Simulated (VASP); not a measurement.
# Bands of ScFeGe along high-symmetry lines by spin

ScFeGe, hexagonal, space group P6̄2m (No. 189), a = 6.572 Å and c = 3.915 Å. Calculated in VASP with the r²SCAN functional (4 × 4 × 6 k-points). The cell of 9 atoms carries a moment of 8.01 μB. Zero is the Fermi level, the same for both spins.

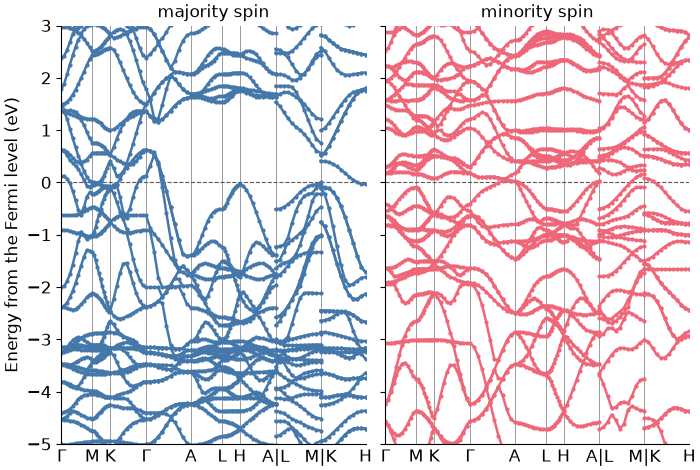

Three majority bands cross the Fermi level. Two minority bands cross the Fermi level. The bands are those of this one magnetic state; whether another order of the moments lies lower isn't tested here. Spin–orbit coupling isn't included.

Measured cost: 24 min on 8 MPI ranks of AMD EPYC 7R43 (Zen 3), shared host (VASP, SCF and bands, r2SCAN+rVV10, spin-polarised, ScFeGe, 9 atoms, k-mesh 4×4×6, cutoff 410 eV).
